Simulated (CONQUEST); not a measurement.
Density-of-states run, with input and output: Pb

The run: density-of-states run of Pb (P6₃/mmc, 4 atoms in the cell). Method and program: Kohn-Sham DFT of a periodic cell, LDA-GTH, PseudoDojo NC LDA, no spin polarisation (CONQUEST 1.3).

The structure derives from an entry of the Crystallography Open Database.

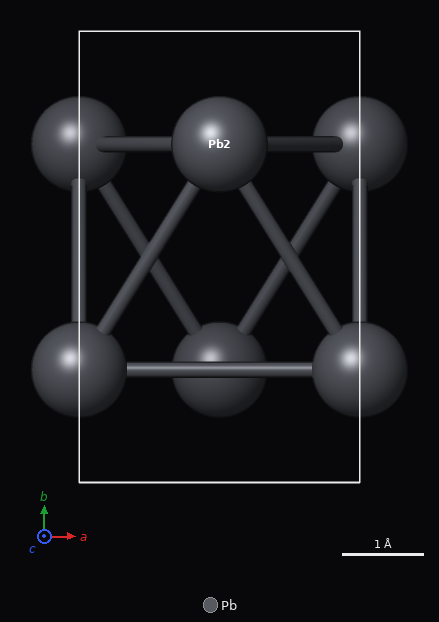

*The input geometry (ball-and-stick view of the cell of the calculation, along the c axis; atoms are numbered from 1 in the order of the input).*

Near neighbours in the crystal (not all of them lie inside the picture): Pb has 12 Pb at 3.44 to 3.48 Å.

Input file:
```
IO.Title Pb
IO.Coordinates coords.dat
IO.FractionalAtomicCoords T
IO.Iprint 2
IO.Iprint_init 1
General.NumberOfSpecies 1
General.PseudopotentialType hamann
General.FunctionalType 2
General.DifferentFunctional T
AtomMove.TypeOfRun static
AtomMove.FullStress T
Grid.GridCutoff 120
DM.SolutionMethod diagon
Diag.MPMesh T
Diag.GammaCentred T
Diag.MPMeshX 7
Diag.MPMeshY 4
Diag.MPMeshZ 4
Diag.kT 0.00183747
minE.SCTolerance 1e-6
Diag.SmearingType 1
Diag.MPOrder 1
SC.MaxIters 100
IO.AtomChargeOutput T
IO.writeDOS T
IO.write_proj_DOS T
%block ChemicalSpeciesLabel
1 207.200 Pb
%endblock
```

Run as:
```bash
Conquest, then PostProcessCQ with the Process lines added to Conquest_input
```

Output:
```
Simulation cell dimensions:     6.5762 a0 x    10.5636 a0 x    11.3904 a0

      Atomic coordinates (a0)
         Atom         X         Y         Z  Species
            1    0.0000    7.9227    3.7968        1
            2    3.2881    7.9227    9.4920        1
            3    0.0000    2.6409    7.5936        1
            4    3.2881    2.6409    1.8984        1

         Monkhorst-Pack mesh:   7 x   4 x   4 gamma-centred
        This calculation includes non-local pseudopotentials,
         with a maximum core radius of      7.45175116

    Job title: Pb
    Job to be run: static calculation

    Ground state search:
      Support functions represented with PAO basis
      1:1 PAO to SF mapping
      Non-spin-polarised electrons
      Solving for the K matrix using diagonalisation
      Using order  1 Methfessel-Paxton smearing

    Integration grid size:     36 x   60 x   60

    Integration grid spacing:  0.183 a0 x 0.176 a0 x 0.190 a0

    Number of species:  1
    --------------------------------------------------------
    |   #  mass (au)  Charge (e)  SF Rad (a0)  NSF  Label  |
    --------------------------------------------------------
    |   1    207.200      14.000        7.783   14  Pb     |
    --------------------------------------------------------
          SCF tolerance:                 0.00000100
          SCF iterations:               100

    The functional used will be LDA GTH96

           radial cut-off to be used is taken to be max PAO cut-off radius for this species:    7.451751

           greatest ang. mom. for making density from PAOs:  2
    Minimum blocs/proc is     2025. Maximum blocs/proc is     2025
    set_atom_dens: In set_atomic_density, electrons :      56.000000000000
 matrix_size & matrix_size_padH =           56          56

    Screened ion int: energy:    -212.483543025107 Ha

    new_SC_potl: Starting.  Tolerance:  0.10000E-05

    PulayMixSC: Starting Pulay mixing, A_up =  0.500 A_dn =  0.500
    PulayMixSC: Spin non-polarised calculation.
          Harris-Foulkes Energy            :      -280.996532172071511 Ha
          GroundState Energy (kT --> 0)    :      -280.996544240257663 Ha
          Free Energy (E-TS)               :      -280.996550274350739 Ha
          DFT Total Energy                 :      -280.978556102344044 Ha
          Total number of electrons        :        56.000000000000774
    PulayMixSC: Pulay iteration     1 residual:              0.10314E-02
          Harris-Foulkes Energy            :      -280.985481496772081 Ha
          GroundState Energy (kT --> 0)    :      -280.985485207520753 Ha
          Free Energy (E-TS)               :      -280.985487062895118 Ha
          DFT Total Energy                 :      -280.984470112302120 Ha
          Total number of electrons        :        56.000048757665766
    PulayMixSC: Pulay iteration     2 residual:              0.23495E-03
          Harris-Foulkes Energy            :      -280.984805393668978 Ha
          GroundState Energy (kT --> 0)    :      -280.984809618220879 Ha
          Free Energy (E-TS)               :      -280.984811730496801 Ha
          DFT Total Energy                 :      -280.984794227439750 Ha
          Total number of electrons        :        56.000077593247255
    PulayMixSC: Pulay iteration     3 residual:              0.59606E-04
          Harris-Foulkes Energy            :      -280.984795196454684 Ha
          GroundState Energy (kT --> 0)    :      -280.984799320144816 Ha
          Free Energy (E-TS)               :      -280.984801381989882 Ha
          DFT Total Energy                 :      -280.984795083645395 Ha
          Total number of electrons        :        56.000095281276558
    PulayMixSC: Pulay iteration     4 residual:              0.26633E-05
          Harris-Foulkes Energy            :      -280.984795239188202 Ha
          GroundState Energy (kT --> 0)    :      -280.984799383497375 Ha
          Free Energy (E-TS)               :      -280.984801455651962 Ha
          DFT Total Energy                 :      -280.984795236987907 Ha
          Total number of electrons        :        56.000094216077741
    PulayMixSC: Pulay iteration     5 residual:              0.41287E-06
    PulayMixSC: Reached SCF tolerance of  0.41287E-06 after      5 iterations
      | Number of electrons      =        56.000094
      |* band energy as 2Tr[K.H] =       -36.346218715887915 Ha
      |  screened ion-ion energy =      -212.483543025107394 Ha
      |  Ha correction           =         1.364011797937876 Ha
      |  XC correction           =       -33.519036962747393 Ha
      | GS Energy with kT -> 0   =      -280.984799383497375 Ha
      | Free Energy as E-TS      =      -280.984801455651962 Ha
      |* Harris-Foulkes energy   =      -280.984795239188202 Ha
      |* DFT total energy        =      -280.984795236987907 Ha
      |  estimated accuracy      =        -0.000000002200295 Ha
    get_E_and_F: Change in energy during last step of electronic optimisation: -0.42734E-07

    BIBLIOGRAPHY: Please consider citing the following references in the conquest.bib file

    CONQUEST:         Bowler2002pt, Miyazaki2004, Nakata2020
    Basis:            Bowler2019
    DM:               Bowler:2006xr
    Pseudopotentials: Hamann2013, Bowler2019

    Warnings written to file Conquest_warnings; please check
```

File coords.dat:
```
    6.5762469137     0.0000000000     0.0000000000
    0.0000000000    10.5635690367     0.0000000000
    0.0000000000     0.0000000000    11.3903937770
4
  0.0000000000   0.7500000000   0.3333333330 1 T T T
  0.5000000000   0.7500000000   0.8333333330 1 T T T
  0.0000000000   0.2500000000   0.6666666670 1 T T T
  0.5000000000   0.2500000000   0.1666666670 1 T T T
```

File PostProcessCQ.log:
```
CONQUEST charge density conversion and STM image simulation

D. R. Bowler (UCL) and A. Nakata (NIMS)

  Creating projected density of states (pDOS); also generating DOS

  Calculating density of states (DOS)
    Reading k-points from eigenvalues file, not setting from input file
    Fermi level:     -0.14360 Ha   (=    -3.908 eV)
  Reading bands between   -0.100E+13Ha and    0.100E+13Ha
  Bands     1 to    56 were written out by CONQUEST
  DOS lower limit set by user:     -0.74360 Ha
  DOS upper limit set by user:      0.25640 Ha
  Sigma set by user:     0.003000 Ha
  Dividing DOS into   401 bins of width     0.002560 Ha
 iDOS_low is    19.999999997999762
  DOS between      -0.756 Ha and Ef integrates to       16.000 electrons
  DOS between      -0.756 Ha and       0.268 Ha integrates to       39.249 electrons

  Calculating projected density of states (DOS)
    Resolving in l
    Producing pDOS for all atoms in cell
  Opening block file: hilbert_make_blk.dat
  Original run on        1 processors
  Results of integrating pDOS between      -0.756 and       0.268 Ha (electrons per atom).
       Atom       Total        l=0        l=1        l=2
          1       4.000      1.865      1.970      0.165
          2       4.000      1.865      1.970      0.165
          3       4.000      1.865      1.970      0.165
          4       4.000      1.865      1.970      0.165
  Integrated pDOS:      16.000 electrons
```

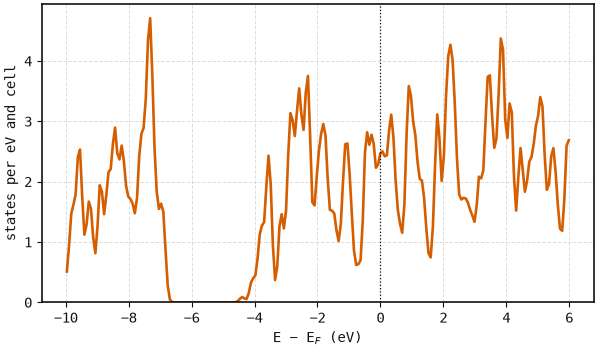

*Density of states from the levels on the mesh of the run, whose fine structure reflects that mesh, with energies from the Fermi level of the run.*

At the top of the window the curve may fall because the computed bands end.

Results in brief:

```json
{"quantity": "outcome", "value": "converged"}
{"quantity": "space group (tolerance 0.01 Å)", "value": "P6₃/mmc (194)"}
{"quantity": "electrons treated", "value": "56"}
{"quantity": "free energy", "value": "−7645.9860 eV"}
{"quantity": "Fermi energy of the self-consistent step", "value": "−3.908 eV"}
{"quantity": "gap on the k-point mesh", "value": "none (metallic)"}
{"quantity": "hardware", "value": "1 thread of Intel Xeon (Granite Rapids), 64 GiB of memory available, shared host"}
{"quantity": "wall time", "value": "13 s"}
{"quantity": "peak memory", "value": "0.55 GiB"}
```

Further notes kept with the run: read_and_write: Functional in input file differs to pseudopotential but proceeding: 2 -1012. Points of doubt noted for this run: small atomic basis. Spin–orbit coupling is left out, which matters for Pb.
